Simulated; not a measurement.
## Charge state +1 of Tl_Al in Al2O3 (R-3c)

How does the lattice of Al2O3 (R-3c) respond to Tl_Al at charge +1, and which states lie at the filling edge? The model is a cell of 80 host atoms with 1 Al taken out and 1 Tl put in.

Program: an electronic-structure code. Level of theory: plane-wave PAW DFT, PBEsol; relaxation and single points of a defect supercell at fixed charge in a uniform background. Results are calculated unless marked as measured.

**1. Set-up**

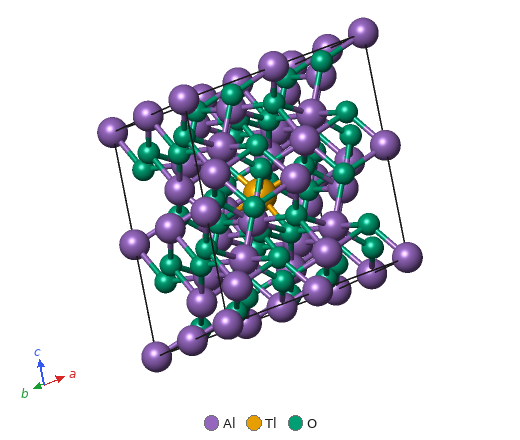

The starting structure, seen slightly off an axis (aluminium purple, thallium orange, oxygen teal). Bonds to atoms that aren't drawn are left out. Some periodic images of atoms are drawn too.

The cell holds 80 atoms: 31 Al, 1 Tl and 48 O. Cell: a = 10.278 Å, b = 10.278 Å, c = 10.278 Å, α = 55.3°, β = 55.3°, γ = 55.3°. It derives from Al2O3 (space group R-3c). Nearest the centre at fractional (0.426, 0.426, 0.426): Tl2 at 0.00 Å, O49 at 1.86 Å, O20 at 1.86 Å, O26 at 1.86 Å, O47 at 1.97 Å, O25 at 1.97 Å, O18 at 1.97 Å, Al1 at 2.66 Å. The cell carries charge +1.

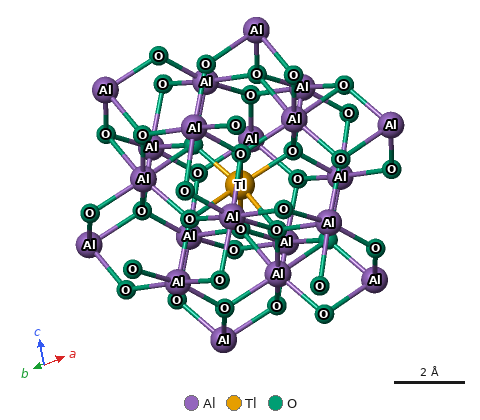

The atoms within 5 Å of the centre.

Coordinates:

```xyz
80
Lattice="4.7733 2.7559 8.6752 -4.7733 2.7559 8.6752 0.0000 -5.5117 8.6752" Properties=species:S:1:pos:R:3 pbc="T T T"
Al    0.0000    0.0000    8.4317
Tl    0.0000    0.0000   11.0876
Al    0.0000    0.0000    1.9253
Al    0.0000    0.0000    4.5811
O     0.9268   -1.3779    5.4220
O     1.6567    0.1137    7.5908
O    -1.6567   -0.1137    5.4220
O     0.7299    1.4916    5.4220
O    -0.7299   -1.4916    7.5908
O    -0.9268    1.3779    7.5908
Al    0.0000   -2.7559   12.7694
Al    0.0000   -2.7559   15.4252
Al    0.0000   -2.7559    6.2629
Al    0.0000   -2.7559    8.9188
O     0.9268   -4.1338    9.7597
O     1.6567   -2.6422   11.9285
O    -1.6567   -2.8696    9.7597
O     0.7299   -1.2642    9.7597
O    -0.7299   -4.2475   11.9285
O    -0.9268   -1.3779   11.9285
Al   -2.3867    1.3779   12.7694
Al   -2.3867    1.3779   15.4252
Al   -2.3867    1.3779    6.2629
Al   -2.3867    1.3779    8.9188
O    -1.4598    0.0000    9.7597
O    -0.7299    1.4916   11.9285
O    -4.0434    1.2642    9.7597
O    -1.6567    2.8696    9.7597
O    -3.1166   -0.1137   11.9285
O    -3.3135    2.7559   11.9285
Al   -2.3867   -1.3779   17.1070
Al   -2.3867   -1.3779   19.7628
Al   -2.3867   -1.3779   10.6005
Al   -2.3867   -1.3779   13.2564
O    -1.4598   -2.7559   14.0973
O    -0.7299   -1.2642   16.2661
O    -4.0434   -1.4916   14.0973
O    -1.6567    0.1137   14.0973
O    -3.1166   -2.8696   16.2661
O    -3.3135    0.0000   16.2661
Al    2.3867    1.3779   12.7694
Al    2.3867    1.3779   15.4252
Al    2.3867    1.3779    6.2629
Al    2.3867    1.3779    8.9188
O     3.3135    0.0000    9.7597
O     4.0434    1.4916   11.9285
O     0.7299    1.2642    9.7597
O     3.1166    2.8696    9.7597
O     1.6567   -0.1137   11.9285
O     1.4598    2.7559   11.9285
Al    2.3867   -1.3779   17.1070
Al    2.3867   -1.3779   19.7628
Al    2.3867   -1.3779   10.6005
Al    2.3867   -1.3779   13.2564
O     3.3135   -2.7559   14.0973
O     4.0434   -1.2642   16.2661
O     0.7299   -1.4916   14.0973
O     3.1166    0.1137   14.0973
O     1.6567   -2.8696   16.2661
O     1.4598    0.0000   16.2661
Al    0.0000    2.7559   17.1070
Al    0.0000    2.7559   19.7628
Al    0.0000    2.7559   10.6005
Al    0.0000    2.7559   13.2564
O     0.9268    1.3779   14.0973
O     1.6567    2.8696   16.2661
O    -1.6567    2.6422   14.0973
O     0.7299    4.2475   14.0973
O    -0.7299    1.2642   16.2661
O    -0.9268    4.1338   16.2661
Al    0.0000    0.0000   21.4446
Al    0.0000    0.0000   24.1004
Al    0.0000    0.0000   14.9382
Al    0.0000    0.0000   17.5940
O     0.9268   -1.3779   18.4349
O     1.6567    0.1137   20.6037
O    -1.6567   -0.1137   18.4349
O     0.7299    1.4916   18.4349
O    -0.7299   -1.4916   20.6037
O    -0.9268    1.3779   20.6037
```

Screening for the image-charge correction: ε∞ = (3.29, 3.29, 3.26), ε0 = (9.66, 9.66, 11.75), from a response run on this crystal (DFPT, PBEsol) at that run's own cell.

The cell's shortest repeat is 9.5 Å.

Spin is on, and the cell's moment is fixed at 1 μB.

**2. Relaxing the atoms, PBEsol**

Random displacements of about 0.05 Å break the site symmetry at the start, so that the relaxation can reach a distorted minimum if there is one. Forces are taken at one point at (¼, ¼, ¼). The cell holds 1 electron fewer than the neutral one, with a uniform background that keeps it neutral on the whole. The electron count is odd, so at least one spin is unpaired; this run locks the moment at 1 μB.

qp1_M1.relax/input.yaml

```yaml
crystal:
  lattice:
    - [2.38665266, 1.37793456, 4.33762254]
    - [-2.38665266, 1.37793456, 4.33762254]
    - [0.0, -2.75586912, 4.33762254]
  atoms:
    - { symbol: Al, position: [0.6479532, 0.6479532, 0.6479532] }
    - { symbol: Al, position: [0.8520468, 0.8520468, 0.8520468] }
    - { symbol: Al, position: [0.1479532, 0.1479532, 0.1479532] }
    - { symbol: Al, position: [0.3520468, 0.3520468, 0.3520468] }
    - { symbol: O, position: [0.44416831, 0.05583169, 0.75] }
    - { symbol: O, position: [0.94416831, 0.25, 0.55583169] }
    - { symbol: O, position: [0.05583169, 0.75, 0.44416831] }
    - { symbol: O, position: [0.75, 0.44416831, 0.05583169] }
    - { symbol: O, position: [0.25, 0.55583169, 0.94416831] }
    - { symbol: O, position: [0.55583169, 0.94416831, 0.25] }
  supercell: [2, 2, 2]
  defects: [{ substitution: { at: 1, symbol: Tl } }]
total_charge: 1
basis:
  ecutwfc: 420
  xc_grid: 2
hamiltonian:
  xc: pbesol
  pseudopotentials: { kind: paw, paw: { folder: soft_1 }, xc_functional: pbe }
kpoints:
  mp_grid: { grid: [1, 1, 1], shift: [0.25, 0.25, 0.25] }
magnetization:
  spin_polarized: true
  initial_magnetization: 1
  spin_locking: { lock_magnetization: hard }
scf:
  occupations: { method: fixed }
  max_iter: 100
output:
  forces: true
  charged_corrections: { epsilon: [3.29, 3.29, 3.26], static_epsilon: [9.66, 9.66, 11.75] }
relax:
  f_tol: 0.02
  max_steps: 80
  random_displacement: { amplitude: 0.05, seed: 5013 }
checkpoint:
  write: "../qp1_M1.relax.run"
  compress: false
  write_wavefunctions: true
  write_every: 100000
```

Run with:

```console
> dft run input.yaml --threads 4 --pin off --max-ram 7536MiB --backend cpu --events-out ev --progress --plain --runs-dir out
```

Numbers of over 12 decimals in the logs are rounded to 6 here.

Output:

```text
[... repeated set-up lines and file paths are left out, and long positions are rounded to six places ...]
Engine: dft, aarch64-unknown-linux-gnu
Pseudopotentials: kind: paw
Pseudopotential: Al, paw, valence charge 3, recommended cutoff 420 eV (normal), soft_1/Al.paw
Pseudopotential: Tl, paw, valence charge 13, recommended cutoff 420 eV (normal), soft_1/Tl.paw
Pseudopotential: O, paw, valence charge 6, recommended cutoff 420 eV (normal), soft_1/O.paw
Functional definition: PBEsol
  exchange = pbesol_x
  correlation = pbesol_c
Crystal: 80 atoms, lattice volume = 684.717 Å³
Basis set: ecut = 420 eV, 13355 PW (Γ), exchange–correlation on 144×144×144 points (8 copies of the dense FFT grid, shifted against one another)
Bands: 277, of which v1, the nominal top of the filled ones, is band 197 counted from 1 (196 counted from 0)
Symmetry: 1 space group operations
k-points: 1
Non-local potential: Al, projectors of the file, l = 0: 2, l = 1: 2, l = 2: 1
Non-local potential: Tl, projectors of the file, l = 0: 2, l = 1: 2, l = 2: 2, l = 3: 1
Non-local potential: O, projectors of the file, l = 0: 2, l = 1: 2, l = 2: 1
PAW form: soft (Blöchl's): semilocal exchange-correlation on the pseudo side does not see the compensation charge
PAW frozen core: Al, regenerated for the run's functional, and the local potential with it (the file was generated under x = pbe(κ = 0.804, μ = 0.219515), c = pbe(β = 0.066725))
PAW frozen core: Tl, regenerated for the run's functional, and the local potential with it (the file was generated under x = pbe(κ = 0.804, μ = 0.219515), c = pbe(β = 0.066725))
PAW frozen core: O, regenerated for the run's functional, and the local potential with it (the file was generated under x = pbe(κ = 0.804, μ = 0.219515), c = pbe(β = 0.066725))
PAW one-centre angular grid: Al, 110 points (default); XC on 64 Gauss nodes
PAW one-centre angular grid: Tl, 590 points (default); XC on 64 Gauss nodes
PAW one-centre angular grid: O, 110 points (default); XC on 64 Gauss nodes
Initial density: superposition of atomic densities (chi_scale 0.1, normalization cell, long waves kept (reshape's long-wave potential 0.46 eV rms))
Starting moments: Σ|m| = 1 μB on 80 of 80 sites
Initial wavefunctions: pseudopotential atomic-orbital guess
Functional: x = pbesol(κ = 0.804, μ = 0.123457), c = pbesol(β = 0.046)
SCF iter   1: F=—  HF=-54626.852926 eV  |F-HF|=—  |Δ(HF+E_count)|=         —  Δρ=6.14e-2 (↑6.14e-2 ↓6.05e-2)  dr2=1.03e2  dr2_m=8.54e-2  M=1.000 μB ∫|m|=1.008 μB  β_m=0.30  ethr=3.10e-3  ⟨swp⟩=5.0  Hψ=1796  notcnv=0  defer=156
preconditioner: auto → Resta (q_TF=auto, 2.487 Å⁻¹)  ε∞=3.3  [insulator: Δε(μ)=0.046 eV  Ē_g=18.444 eV  n_scr=174 (ndim 8)  ℏωp=28.1 eV  f_vac=0.000  ε∞_Penn≈3.3]
spin=Collinear: Resta preconditioning applied to the charge; magnetization (m = ρ↑ − ρ↓) channel mixes plain (no charge-response kernel on spin).
SCF iter   2: F=—  HF=-54604.644196 eV  |F-HF|=—  |Δ(HF+E_count)|=    2.22e1  Δρ=3.03e-2 (↑3.03e-2 ↓3.01e-2)  dr2=2.59e1  dr2_m=1.38e-1  M=1.000 μB ∫|m|=1.036 μB  β_m=0.43  ethr=3.10e-3  ⟨swp⟩=2.5  Hψ=972  notcnv=0  defer=157
SCF iter   3: F=—  HF=-54597.918360 eV  |F-HF|=—  |Δ(HF+E_count)|=    6.73e0  Δρ=1.80e-2 (↑1.34e-2 ↓1.80e-2)  dr2=3.97e0  dr2_m=1.98e-1  M=1.000 μB ∫|m|=1.191 μB  β_m=0.51  ethr=3.10e-3  ⟨swp⟩=3.0  Hψ=797  notcnv=0  defer=157
SCF iter   4: F=—  HF=-54597.579478 eV  |F-HF|=—  |Δ(HF+E_count)|=   3.39e-1  Δρ=1.35e-2 (↑7.62e-3 ↓1.35e-2)  dr2=2.15e0  dr2_m=1.20e-1  M=1.000 μB ∫|m|=1.095 μB  β_m=0.48  ethr=1.01e-3  ⟨swp⟩=2.5  Hψ=916  notcnv=0  defer=157
SCF iter   5: F=—  HF=-54597.231838 eV  |F-HF|=—  |Δ(HF+E_count)|=   3.48e-1  Δρ=5.88e-3 (↑2.48e-3 ↓5.88e-3)  dr2=3.24e-1  dr2_m=4.07e-2  M=1.000 μB ∫|m|=1.094 μB  β_m=0.48  ethr=5.48e-4  ⟨swp⟩=3.0  Hψ=695  notcnv=0  defer=157
SCF iter   6: F=—  HF=-54597.250859 eV  |F-HF|=—  |Δ(HF+E_count)|=   1.90e-2  Δρ=8.61e-3 (↑1.55e-3 ↓8.61e-3)  dr2=6.26e-1  dr2_m=9.48e-2  M=1.000 μB ∫|m|=1.101 μB  β_m=0.35  ethr=8.25e-5  ⟨swp⟩=2.0  Hψ=772  notcnv=0  defer=157
SCF iter   7: F=—  HF=-54597.204371 eV  |F-HF|=—  |Δ(HF+E_count)|=   4.65e-2  Δρ=1.78e-3 (↑7.85e-4 ↓1.78e-3)  dr2=2.28e-2  dr2_m=5.70e-3  M=1.000 μB ∫|m|=1.084 μB  β_m=0.52  ethr=8.25e-5  ⟨swp⟩=2.0  Hψ=408  notcnv=0  defer=157
SCF iter   8: F=—  HF=-54597.212043 eV  |F-HF|=—  |Δ(HF+E_count)|=   7.67e-3  Δρ=4.77e-3 (↑3.26e-4 ↓4.77e-3)  dr2=1.78e-1  dr2_m=3.31e-2  M=1.000 μB ∫|m|=1.085 μB  β_m=0.52  ethr=5.79e-6  ⟨swp⟩=2.5  Hψ=947  notcnv=0  defer=157
SCF iter   9: F=—  HF=-54597.207958 eV  |F-HF|=—  |Δ(HF+E_count)|=   4.08e-3  Δρ=1.60e-3 (↑1.83e-4 ↓1.60e-3)  dr2=1.86e-2  dr2_m=4.12e-3  M=1.000 μB ∫|m|=1.079 μB  β_m=0.46  ethr=5.79e-6  ⟨swp⟩=2.5  Hψ=551  notcnv=0  defer=157
SCF iter  10: F=—  HF=-54597.207862 eV  |F-HF|=—  |Δ(HF+E_count)|=   9.65e-5  Δρ=9.48e-4 (↑9.64e-5 ↓9.48e-4)  dr2=6.69e-3  dr2_m=1.44e-3  M=1.000 μB ∫|m|=1.078 μB  β_m=0.61  ethr=4.73e-6  ⟨swp⟩=1.0  Hψ=401  notcnv=0  defer=156
SCF iter  11: F=—  HF=-54597.208305 eV  |F-HF|=—  |Δ(HF+E_count)|=   4.43e-4  Δρ=1.68e-4 (↑3.61e-5 ↓1.68e-4)  dr2=2.38e-4  dr2_m=3.95e-5  M=1.000 μB ∫|m|=1.077 μB  β_m=0.58  ethr=1.70e-6  ⟨swp⟩=1.0  Hψ=554  notcnv=0  defer=156
SCF iter  12: F=—  HF=-54597.208312 eV  |F-HF|=—  |Δ(HF+E_count)|=   6.80e-6  Δρ=1.65e-4 (↑1.21e-5 ↓1.65e-4)  dr2=2.14e-4  dr2_m=4.08e-5  M=1.000 μB ∫|m|=1.077 μB  β_m=0.66  ethr=6.06e-8  ⟨swp⟩=2.0  Hψ=404  notcnv=0  defer=156
SCF iter  13: F=—  HF=-54597.208309 eV  |F-HF|=—  |Δ(HF+E_count)|=   3.35e-6  Δρ=5.70e-5 (↑5.94e-6 ↓5.70e-5)  dr2=2.36e-5  dr2_m=5.18e-6  M=1.000 μB ∫|m|=1.076 μB  β_m=0.59  ethr=5.45e-8  ⟨swp⟩=1.0  Hψ=401  notcnv=0  defer=155
SCF iter  14: F=—  HF=-54597.208308 eV  |F-HF|=—  |Δ(HF+E_count)|=   3.25e-7  Δρ=3.95e-5 (↑1.85e-6 ↓3.95e-5)  dr2=1.19e-5  dr2_m=2.38e-6  M=1.000 μB ∫|m|=1.076 μB  β_m=0.63  ethr=2.54e-9  ⟨swp⟩=3.0  Hψ=1241  notcnv=0
SCF iter  15: F=—  HF=-54597.208308 eV  |F-HF|=—  |Δ(HF+E_count)|=   2.70e-7  Δρ=7.51e-6 (↑1.36e-6 ↓7.51e-6)  dr2=4.58e-7  dr2_m=7.36e-8  M=1.000 μB ∫|m|=1.076 μB  β_m=0.52  ethr=2.54e-9  ⟨swp⟩=2.5  Hψ=956  notcnv=0
SCF iter  16: F=-54597.208308 eV  HF=-54597.208308 eV  |F-HF|=1.89e-8  |Δ(HF+E_count)|=   1.99e-8  Δρ=1.62e-6 (↑4.88e-7 ↓1.62e-6)  dr2=2.48e-8  dr2_m=3.43e-9  M=1.000 μB ∫|m|=1.076 μB  ethr=1.17e-10  ⟨swp⟩=2.0  Hψ=707  notcnv=0
SCF 1 converged in 16 iterations: F = -54597.208308 eV  dr2 = 2.48e-8
  greatest PAW one-centre occupation: 0.987 electrons in one spin orbital (limit 2), on the Tl atom at site 1 (counted from 0), in its partial waves of l = 2
[...]
relax step   5: F+E_penalty+E_count = -54603.97883523 eV  Δ(F+E_penalty+E_count) = -6.287e-3 eV  max|allowed force component| = 3.364e-2 eV/Å  Δτ_max = 0.0133 Å  (10 SCF iters, dr2 threshold 1.44e-6 eV, accepted)
SCF iter   1: F=—  HF=-54603.978855 eV  |F-HF|=—  |Δ(HF+E_count)|=         —  Δρ=3.45e-4 (↑8.81e-5 ↓3.45e-4)  dr2=1.11e-3  dr2_m=1.68e-4  M=1.000 μB ∫|m|=1.099 μB  β_m=0.30  ethr=9.10e-7  ⟨swp⟩=4.0  Hψ=1083  notcnv=0  defer=157
SCF iter   2: F=—  HF=-54603.978868 eV  |F-HF|=—  |Δ(HF+E_count)|=   1.28e-5  Δρ=3.84e-4 (↑9.53e-5 ↓3.84e-4)  dr2=1.62e-3  dr2_m=1.61e-4  M=1.000 μB ∫|m|=1.099 μB  β_m=0.23  ethr=2.82e-7  ⟨swp⟩=1.5  Hψ=587  notcnv=0  defer=150
SCF iter   3: F=—  HF=-54603.978759 eV  |F-HF|=—  |Δ(HF+E_count)|=   1.09e-4  Δρ=8.36e-5 (↑5.90e-5 ↓8.36e-5)  dr2=9.73e-5  dr2_m=1.01e-5  M=1.000 μB ∫|m|=1.099 μB  β_m=0.43  ethr=2.82e-7  ⟨swp⟩=1.0  Hψ=404  notcnv=0  defer=150
SCF iter   4: F=—  HF=-54603.979224 eV  |F-HF|=—  |Δ(HF+E_count)|=   4.65e-4  Δρ=4.72e-5 (↑1.14e-5 ↓4.72e-5)  dr2=2.20e-5  dr2_m=3.27e-6  M=1.000 μB ∫|m|=1.099 μB  β_m=0.47  ethr=2.48e-8  ⟨swp⟩=2.0  Hψ=701  notcnv=0  defer=150
SCF iter   5: F=—  HF=-54603.979222 eV  |F-HF|=—  |Δ(HF+E_count)|=   1.35e-6  Δρ=1.86e-5 (↑6.63e-6 ↓1.86e-5)  dr2=3.65e-6  dr2_m=4.70e-7  M=1.000 μB ∫|m|=1.099 μB  β_m=0.49  ethr=5.59e-9  ⟨swp⟩=1.5  Hψ=406  notcnv=0  defer=150
SCF iter   6: F=—  HF=-54603.979223 eV  |F-HF|=—  |Δ(HF+E_count)|=   5.74e-7  Δρ=3.82e-5 (↑7.13e-6 ↓3.82e-5)  dr2=1.47e-5  dr2_m=1.72e-6  M=1.000 μB ∫|m|=1.099 μB  β_m=0.34  ethr=9.28e-10  ⟨swp⟩=2.0  Hψ=742  notcnv=0  defer=150  recentre
SCF iter   7: F=—  HF=-54603.979222 eV  |F-HF|=—  |Δ(HF+E_count)|=   7.72e-7  Δρ=1.10e-5 (↑3.50e-6 ↓1.10e-5)  dr2=1.26e-6  dr2_m=1.53e-7  M=1.000 μB ∫|m|=1.099 μB  β_m=0.35  ethr=9.28e-10  ⟨swp⟩=2.0  Hψ=618  notcnv=0  defer=150
iter 8 did not close the SCF: its close was put off for a magnetic moment that had not settled (scf_convergence_deferred on its scf_iter line)
SCF iter   8: F=-54603.979222 eV  HF=-54603.979222 eV  |F-HF|=1.97e-8  |Δ(HF+E_count)|=   8.56e-8  Δρ=1.88e-6 (↑1.11e-6 ↓1.88e-6)  dr2=4.11e-8  dr2_m=6.79e-9  M=1.000 μB ∫|m|=1.099 μB  β_m=0.51  ethr=2.54e-11  ⟨swp⟩=2.0  Hψ=1359  notcnv=0
iter 9 did not close the SCF: its close was put off for a magnetic moment that had not settled (scf_convergence_deferred on its scf_iter line)
SCF iter   9: F=-54603.979222 eV  HF=-54603.979222 eV  |F-HF|=3.85e-9  |Δ(HF+E_count)|=  3.78e-10  Δρ=7.91e-7 (↑4.06e-7 ↓7.91e-7)  dr2=7.07e-9  dr2_m=9.59e-10  M=1.000 μB ∫|m|=1.099 μB  β_m=0.51  ethr=1.05e-11  ⟨swp⟩=1.0  Hψ=1259  notcnv=0
SCF iter  10: F=-54603.979222 eV  HF=-54603.979222 eV  |F-HF|=1.89e-9  |Δ(HF+E_count)|=  1.16e-10  Δρ=4.50e-7 (↑1.62e-7 ↓4.50e-7)  dr2=2.39e-9  dr2_m=2.09e-10  M=1.000 μB ∫|m|=1.099 μB  ethr=1.80e-12  ⟨swp⟩=1.0  Hψ=1253  notcnv=0
SCF 6 converged in 10 iterations: F = -54603.979222 eV  dr2 = 2.39e-9
relax step   6: F+E_penalty+E_count = -54603.97922213 eV  Δ(F+E_penalty+E_count) = -3.869e-4 eV  max|allowed force component| = 6.249e-3 eV/Å  Δτ_max = 0.0023 Å  (10 SCF iters, accepted)
NSCF: frozen V_eff on 1 k-points
the band table was solved once a step of the walk had ended and its energy, with any forces and stress, was formed, with the checks that follow a solve (2850 applications of the Hamiltonian). They found nothing against the state; [...]
SCF converged after 10 iterations
Stability checked in part: among states of this total moment the steps that led to this state did not find it unstable. No probe was made; neither looks for a lower state of another moment (fixed_total_moment; see scf.lower_state_search)
Magnetization: 1.0000 μB (197.0000 up, 196.0000 down)
Absolute magnetization: 1.1003 μB (∫|ρ↑−ρ↓|, with the PAW one-centre terms)
Spin contamination: 0.0009 ħ² per cell (⟨S²⟩ above its minimum at these occupations)
Per-site moments (μB) at R_I (Å): [(-0.000588305, 0.765245), (0.050140, 0.847176), (-0.000101095, 0.767146), [... 77 left out ...]
Free energy (F): -54603.979222 eV
Harris-Foulkes:  -54603.979222 eV  (|F-HF|=1.89e-9)
Internal energy: -54603.979222 eV  (E = F + TS)
E sigma→0 (E₀):  -54603.979222 eV
Fermi energy:    8.039892 (↑ 7.925525, ↓ 8.039892) eV
--- Per-component energies (eV) ---
  E_band       = 542.228266
  E_kinetic    = 9335.396614
  E_local      = -16450.658754  (includes V_loc(G=0)·N_el)
  E_nonlocal   = 3140.287198
  E_hartree    = 6242.757680
  E_xc         = -4814.443341
  E_vxc        = -5493.076847  (∫ρ·V_xc dr)
  E_paw        = -31769.862382  (= ΣΔE_a)
  E_vpaw       = -2475.273283  (= ΣTr[D̂ρ^β])
  E_aug_tail   = 0.037900  (compensation charges beyond the density's cutoff)
  E_ewald      = -20289.819602
  E_core_change = 2.325463  (= ΣΔE_core)
  E_smearing   = -0.000000  (= −TS)
  E_closure    = 0.000000  (closes the sum)
  E_deformation_potential = 18.863444  (in the stress; not in F)
  Σ components = -54603.979222   (vs F -54603.979222, Δ=0.00e0)
--- Forces (eV/Å), atoms counted from 1 ---
  atom   1  Al     0.00412777    -0.00210873    -0.00081130
  atom   2  Tl     0.00107615     0.00020018     0.00066580
  [... 15 atoms left out ...]
  atom  18  O     -0.00066494    -0.00051047    -0.00023318
  [... 1 atom left out ...]
  atom  20  O     -0.00074141    -0.00177072    -0.00029938
  [... 4 atoms left out ...]
  atom  25  O     -0.00088845    -0.00155412    -0.00002314
  atom  26  O     -0.00072290    -0.00085771    -0.00079489
  [... 20 atoms left out ...]
  atom  47  O      0.00022047     0.00133845    -0.00171622
  [... 1 atom left out ...]
  atom  49  O      0.00116962    -0.00083429    -0.00193471
  [... 3 atoms left out ...]
  atom  53  Al    -0.00498098    -0.00148609    -0.00337744
  [... 9 atoms left out ...]
  atom  63  Al    -0.00078316    -0.00069413     0.00432579
  [... 17 atoms left out ...]
  max |Σ_I F_I| component: 7.30e-6 eV/Å
--- Charged-cell corrections in eV (Makov–Payne, q = +1.000 e, ε = [9.660, 9.660, 11.750]) ---
  F (periodic)     = -54603.979222  (uncorrected; the corrections below are reported, never added to it)
  E_corr1          = +0.228800  (monopole, q²α_M/2ε̄L, of the cell on which ε is isotropic)
  F Makov-Payne    = -54603.750422  (F + E_corr1; no measured alignment; for a localised charge, not one spread in a band: unchecked)
  no potential alignment in this run, which stands beside a crystal: run the host's input off dft write-host-input, and read the two finished runs by dft place-levels (neither reads a slab, a wire or a sheet, whose cell leaves a vacuum)
--- Band table (eV) ---
  k-point 0 ↑: bands = ["-11.3438", "-10.8151", "-10.5744", "-10.5457", [... 269 left out ...] "20.8196", "20.9649", "20.9730", "20.9914"]
  k-point 0 ↓: bands = ["-11.3104", "-10.7836", "-10.5059", "-10.4718", [... 269 left out ...] "20.8285", "20.9712", "20.9786", "20.9992"]
--- Relaxed structure (6 steps of the walk, 6 accepted, 0 SCFs on fresh bases) ---
  F+E_penalty+E_count = -54603.97922213 eV   max|allowed force component| = 6.249e-3 eV/Å
  atoms:
    - { symbol: Al, position: [0.323581, 0.322553, 0.323533] }
    - { symbol: Tl, position: [0.434508, 0.433357, 0.434416] }
    [... 15 atoms left out ...]
    - { symbol: O, position: [0.379161, 0.204429, 0.529433] }
    [... 1 atom left out ...]
    - { symbol: O, position: [0.250015, 0.472937, 0.656168] }
    [... 4 atoms left out ...]
    - { symbol: O, position: [0.205555, 0.528353, 0.379065] }
    - { symbol: O, position: [0.474051, 0.655142, 0.249958] }
    [... 20 atoms left out ...]
    - { symbol: O, position: [0.529480, 0.378028, 0.205500] }
    [... 1 atom left out ...]
    - { symbol: O, position: [0.656280, 0.248871, 0.473982] }
    [... 3 atoms left out ...]
    - { symbol: Al, position: [0.579685, 0.062224, 0.577236] }
    [... 9 atoms left out ...]
    - { symbol: Al, position: [0.577288, 0.578464, 0.063291] }
    [... 17 atoms left out ...]
```

Run time: 2.6 min. Hardware: 4 threads of Arm Neoverse V1, shared host; peak memory 2.3 GiB.

(Continued in part 2 of 2.)

[Logs are printed without paths, hosts, clocks, repeated set-up lines and the standing remarks that a program may print on its own settings, such as how far it seeks lower states.]

[Hosts, paths, dates, database ids (printed as entryN), source tags and the programs' standing remarks are cut or masked in the printed files.]

[A defect's name tells the site on which it was built; relaxed atoms can leave that site.]

[For some hosts the program warned that the k-mesh of the response run may be too coarse for force constants and the static dielectric constant; such warnings are not shown here.]
